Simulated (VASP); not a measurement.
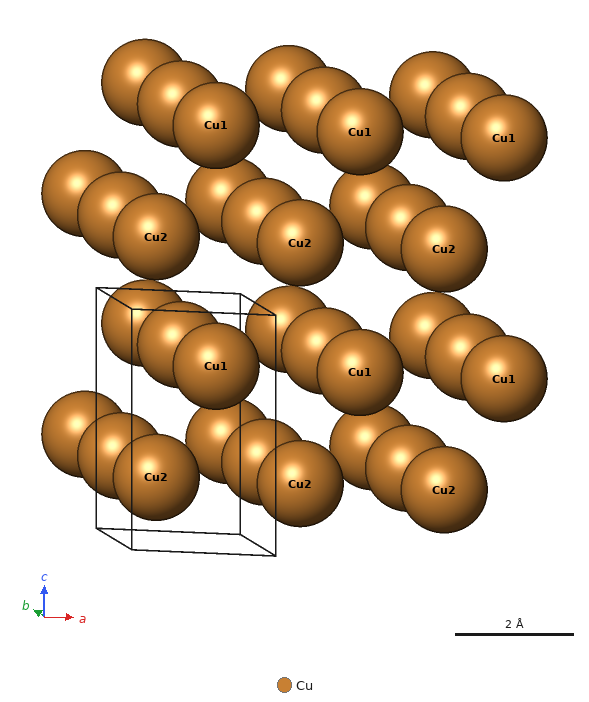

Figure 1. The structure as given in the input (spheres-only view of the cell of the calculation, repeated 3 × 3 × 2, seen slightly off an axis; atoms are numbered from 1 in the order of the input).

Cu: single-point calculation at one volume of an equation of state

The run: single-point calculation at one volume of an equation of state of Cu (P6₃/mmc, 2 atoms in the cell). Method and program: Kohn-Sham DFT of a periodic cell, PBE, VASP PAW PBE potentials, recommended, no spin polarisation (VASP 6.6.1).

The structure derives from a Materials Project entry. Its volume is 1.03 times that of the source entry. It belongs to a series of runs on one base structure; here: grid = ENCUT=400 k=12x12x7 ISMEAR=-1 SIGMA=0.4 PREC=Accurate EDIFF=1e-06 LREAL=False ADDGRID=False LASPH=True; volume scaled by 1.03.

### INCAR
```
PREC = Accurate
ENCUT = 400
EDIFF = 1E-6
ISMEAR = -1
SIGMA = 0.4
LREAL = F
LASPH = T
NELM = 100
ALGO = Normal
ISIF = 2
LWAVE = F
LCHARG = F
GGA = PE
ADDGRID = F
```

### KPOINTS
```
Automatic mesh
0
Gamma
  12 12 7
```

### POSCAR
```
Cu
1.0
    2.5591883677      0.0000000000      0.0000000000
   -1.2795941838      2.2163221395      0.0000000000
    0.0000000000      0.0000000000      4.1532921730
Cu
2
Direct
    0.6666666667      0.3333333333      0.7500000000
    0.3333333333      0.6666666667      0.2500000000
```

Hardware: 1 thread of AMD EPYC (Zen 3), 192 GiB of memory available, shared host.

Command:
```bash
cat potpaw_PBE.64/Cu/POTCAR > POTCAR
mpirun -np 1 vasp_std > vasp.out
```

### OSZICAR
```
N       E                     dE             d eps       ncg     rms          rms(c)
DAV:   1     0.111145137177E+03    0.11115E+03   -0.90775E+03  2384   0.216E+03
DAV:   2    -0.581486877079E+01   -0.11696E+03   -0.11272E+03  2280   0.302E+02
DAV:   3    -0.955030791415E+01   -0.37354E+01   -0.36385E+01  2925   0.840E+01
DAV:   4    -0.957481063193E+01   -0.24503E-01   -0.24500E-01  2671   0.652E+00
DAV:   5    -0.957512706134E+01   -0.31643E-03   -0.31643E-03  3115   0.644E-01    0.113E+01
DAV:   6    -0.847390668958E+01    0.11012E+01   -0.16850E+01  2379   0.120E+02    0.605E+00
DAV:   7    -0.764704575790E+01    0.82686E+00   -0.32314E+00  2421   0.494E+01    0.807E-01
DAV:   8    -0.762637197392E+01    0.20674E-01   -0.18874E-02  2876   0.195E+00    0.491E-01
DAV:   9    -0.762221092490E+01    0.41610E-02   -0.95974E-03  2814   0.280E+00    0.390E-02
DAV:  10    -0.762223354171E+01   -0.22617E-04   -0.20420E-04  3580   0.261E-01    0.567E-03
DAV:  11    -0.762223407902E+01   -0.53731E-06   -0.22608E-06  2332   0.408E-02
   1 F= -.76222341E+01 E0= -.74041723E+01  d E =-.436124E+00
```

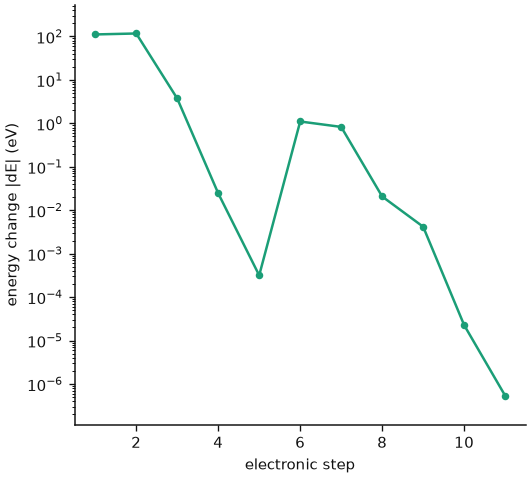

Figure 2. Convergence of the self-consistent field: energy change |dE| against the electronic step. It takes 11 electronic steps. The density is held fixed in the first few steps, and dE rises again when its update begins.

### Parts of OUTCAR
```
PREC = Accurate
   ENCUT = 400
   EDIFF = 1E-6
   ISMEAR = -1
   LREAL = F
   LASPH = T
   NELM = 100
   ISIF = 2
   GGA = PE

 Found     76 irreducible k-points:

 Following reciprocal coordinates:
            Coordinates               Weight
  0.000000  0.000000  0.000000      1.000000
  0.083333  0.000000  0.000000      6.000000
  0.166667  0.000000  0.000000      6.000000
  0.250000  0.000000  0.000000      6.000000
  0.333333  0.000000  0.000000      6.000000
  0.416667  0.000000  0.000000      6.000000
   k-points           NKPTS =     76   k-points in BZ     NKDIM =     76   number of bands    NBANDS=     15
   number of dos      NEDOS =    301   number of ions     NIONS =      2
   total plane-waves  NPLWV =   9072
   dimension x,y,z NGX =    18 NGY =   18 NGZ =   28
   dimension x,y,z NGXF=    36 NGYF=   36 NGZF=   56
   ions per type =               2
   NGX,Y,Z   is equivalent  to a cutoff of  11.69, 11.69, 11.21 a.u.
   NGXF,Y,Z  is equivalent  to a cutoff of  23.39, 23.39, 22.42 a.u.
 SYSTEM =  unknown system
   PREC   = accura    normal or accurate (medium, high low for compatibility)
   ISTART =      0    job   : 0-new  1-cont  2-samecut
   ICHARG =      2    charge: 1-file 2-atom 10-const
   ISPIN  =      1    spin polarized calculation?
   LNONCOLLINEAR =      F non collinear calculations
   LSORBIT =      F    spin-orbit coupling
   LASPH  =      T    aspherical Exc in radial PAW
   ENCUT  =  400.0 eV  29.40 Ry    5.42 a.u.   4.17  4.17  6.77*2*pi/ulx,y,z
   NELM   =    100;   NELMIN=  2; NELMDL= -5     # of ELM steps
   EDIFF  = 0.1E-05   stopping-criterion for ELM
   LREAL  =      F    real-space projection
   EDIFFG = 0.1E-04   stopping-criterion for IOM
   NSW    =      0    number of steps for IOM
   IBRION =     -1    ionic relax: 0-MD 1-quasi-New 2-CG
   NFREE  =      0    steps in history (QN), initial steepest desc. (CG)
   ISIF   =      2    stress and relaxation
   ISYM   =      2    0-nonsym 1-usesym 2-fastsym
   POTIM  = 0.5000    time-step for ionic-motion
   TEBEG  =    0.0;   TEEND  =   0.0 temperature during run
   PSTRESS=    0.0 pullay stress
   NELECT =      22.0000    total number of electrons
   NUPDOWN=      -1.0000    fix difference up-down
   EMIN   =  10.00;   EMAX   =-10.00  energy-range for DOS
   EFERMI =   0.00;   METHOD = LEGACY
   ISMEAR =    -1;   SIGMA  =   0.40  broadening in eV -4-tet -1-fermi 0-gaus
   EFERMI_NEDOS =   21; number of points for ismear=-14 and -15
   IALGO  =     38    algorithm
   IMIX   =      4    mixing-type and parameters
     AMIX     =   0.40;   BMIX     =  1.00
     AMIX_MAG =   1.60;   BMIX_MAG =  1.00
  volume/ion in A,a.u.               =      11.78        79.49
  Fermi-wavevector in a.u.,A,eV,Ry     =   1.600196  3.023932 34.839449  2.560627
  Thomas-Fermi vector in A             =   2.697370
   LORBIT       =      0    0 simple, 1 ext, 2 COOP (PROOUT), +10 PAW based schemes
   GGA     = PE    functional components
   LHFCALC =     F    Hartree Fock is set to
   AEXX    =    0.0000 exact exchange contribution
   IVDW    =     0    specifies the selected vdW correction
   LEPSILON=     F    determine dielectric tensor
   LRPA    =     F    only Hartree local field effects (RPA)
 non-spin polarized calculation
  energy-cutoff  :      400.00
  volume of cell :       23.56
 maximum number of plane-waves:       440
 NGX is ok and might be reduce to    18
   NGX =  9   NGY =  9   NGZ = 13

 number of electron      21.9999990 magnetization

 Free energy of the ion-electron system (eV)
  ---------------------------------------------------
  ext. energy  EPLUGINS =         0.00000000
  ---------------------------------------------------
  free energy    TOTEN  =        -7.62223408 eV

  energy without entropy =       -7.18611044  energy(sigma->0) =       -7.40417226

 E-fermi :   7.6948     XC(G=0): -12.7496     alpha+bet :-13.4602

 val. band max:        7.6398885939   @ k =   0.3333   0.0833   0.4286
 cond. band min:       7.7650516380   @ k =   0.5000   0.0000   0.4286
 fundamental gap:      0.1251630441
 Fermi energy:         7.6948222525

 k-point     1 :       0.0000    0.0000    0.0000
  band No.  band energies     occupation
      1      -1.7581      2.00000
      2       2.4993      2.00000
      3       4.5443      1.99924
      4       4.5820      1.99917
      5       4.5820      1.99917
      6       4.7945      1.99858
      7       4.7945      1.99858
      8       5.0574      1.99727
      9       5.0574      1.99727
     10       5.8172      1.98187
     11       5.8172      1.98187
     12       6.6646      1.85855
     13      11.4382      0.00017
     14      28.9103      0.00000
     15      29.2469      0.00000

 k-point     2 :       0.0833    0.0000    0.0000
  band No.  band energies     occupation
      1      -1.5343      2.00000
      2       2.6252      1.99999
      3       4.4104      1.99946
      4       4.6626      1.99898
      5       4.6913      1.99890
      6       4.7606      1.99870
      7       4.8648      1.99831
      8       4.9504      1.99791
      9       5.0090      1.99758
     10       5.2843      1.99518
     11       5.8365      1.98098
     12       7.4820      1.25990
     13      11.5003      0.00015
     14      25.7056      0.00000
     15      27.3990      0.00000

 k-point     3 :       0.1667    0.0000    0.0000
  band No.  band energies     occupation
      1      -0.8782      2.00000
      2       2.9428      1.99999
      3       4.2220      1.99966
      4       4.4144      1.99945
      5       4.6333      1.99905
      6       4.8890      1.99820
      7       4.8892      1.99820
      8       4.9019      1.99815
      9       5.0184      1.99752
     10       5.0629      1.99723
     11       5.8778      1.97893
     12       8.8228      0.11250
     13      11.7123      0.00009
     14      21.6671      0.00000
     15      25.2096      0.00000

 k-point     4 :       0.2500    0.0000    0.0000
  band No.  band energies     occupation
      1       0.1510      2.00000
      2       3.2312      1.99997
      3       3.8873      1.99985
      4       4.0933      1.99975
      5       4.5555      1.99922
      6       4.7429      1.99875
      7       4.8758      1.99826
      8       5.1978      1.99612
      9       5.2145      1.99595
     10       5.3457      1.99439
     11       5.9168      1.97680
     12      10.4044      0.00228
     13      12.1328      0.00003
     14      17.9129      0.00000
     15      23.3358      0.00000

 k-point     5 :       0.3333    0.0000    0.0000
  band No.  band energies     occupation
      1       1.3854      2.00000
      2       3.2328      1.99997
      3       3.5183      1.99994
      4       4.1351      1.99973
      5       4.6102      1.99911
      6       4.6382      1.99904
      7       4.7464      1.99874
      8       5.5565      1.99051
      9       5.6498      1.98803
     10       5.6731      1.98732
     11       5.9435      1.97522
     12      12.1922      0.00003
     13      12.5721      0.00001
     14      14.8644      0.00000
     15      21.8795      0.00000

 k-point     6 :       0.4167    0.0000    0.0000
  band No.  band energies     occupation
      1       2.3930      2.00000
      2       3.0963      1.99998
      3       3.3044      1.99997
      4       4.3475      1.99954
      5       4.5192      1.99929
      6       4.6538      1.99900
      7       4.7877      1.99861
      8       5.8083      1.98226
      9       5.8996      1.97777
     10       5.9578      1.97433
     11       6.5094      1.90180
     12      10.8888      0.00068
     13      14.1060      0.00000
     14      14.8358      0.00000
     15      19.8781      0.00000

 [... further k-points ...]

------------------------ aborting loop because EDIFF is reached ----------------------------------------

  FORCE on cell =-STRESS in cart. coord.  units (eV):
  Direction    XX          YY          ZZ          XY          YZ          ZX
  --------------------------------------------------------------------------------------
  -------------------------------------------------------------------------------------
  Total        0.4126912      0.4126912      0.6905413      0.0000000     -0.0000000      0.0000000
  in kB       28.0677886     28.0677886     46.9648139      0.0000000     -0.0000000      0.0000000
  external PRESSURE =      34.3667971 kB  Pullay stress =       0.0000000 kB

 VOLUME and BASIS-vectors are now :
 -----------------------------------------------------------------------------
  energy-cutoff  :      400.00
  volume of cell :       23.56
      direct lattice vectors                 reciprocal lattice vectors
     2.559188368  0.000000000  0.000000000     0.390748885  0.225598974  0.000000000
    -1.279594184  2.216322139  0.000000000     0.000000000  0.451197947  0.000000000
     0.000000000  0.000000000  4.153292173     0.000000000  0.000000000  0.240772852

 POSITION                                       TOTAL-FORCE (eV/Angst)
 -----------------------------------------------------------------------------------
      1.27959      0.73877      3.11497         0.000000     -0.000000      0.000000
     -0.00000      1.47755      1.03832        -0.000000      0.000000      0.000000
 -----------------------------------------------------------------------------------
    total drift:                               -0.000000      0.000000     -0.000000

  FREE ENERGIE OF THE ION-ELECTRON SYSTEM (eV)
  ---------------------------------------------------
  free  energy   TOTEN  =        -7.6222340790 eV

  energy  without entropy=       -7.1861104350  energy(sigma->0) =       -7.40417226
```

### CONTCAR
```
Cu
   1.00000000000000
     2.5591883677000000    0.0000000000000000    0.0000000000000000
    -1.2795941838000000    2.2163221394999999    0.0000000000000000
     0.0000000000000000    0.0000000000000000    4.1532921729999996
  Cu
     2
Direct
     0.6666666667000030    0.3333333332999970    0.7500000000000000
     0.3333333332999970    0.6666666667000030    0.2500000000000000

  0.00000000E+00  0.00000000E+00  0.00000000E+00
  0.00000000E+00  0.00000000E+00  0.00000000E+00
```

### Key numbers

```json
{"quantity": "outcome", "value": "converged"}
{"quantity": "space group (tolerance 0.01 Å)", "value": "P6₃/mmc (194)"}
{"quantity": "electrons treated", "value": "22"}
{"quantity": "free energy", "value": "−7.6222 eV"}
{"quantity": "Fermi energy", "value": "7.695 eV"}
{"quantity": "gap on the k-point mesh", "value": "none (metallic)"}
{"quantity": "pressure", "value": "3.44 GPa"}
{"quantity": "largest force (length of the vector)", "value": "under 0.001 eV/Å"}
{"quantity": "wall time", "value": "21 s"}
{"quantity": "peak memory", "value": "0.1 GiB"}
```

### Remarks

Settings chosen away from the usual ones: grid = ENCUT=400 k=12x12x7 ISMEAR=-1 SIGMA=0.4 PREC=Accurate EDIFF=1e-06 LREAL=False ADDGRID=False LASPH=True; volume scaled by 1.03. The settings depart from the standard set-up of this series, which can bear on the numbers.
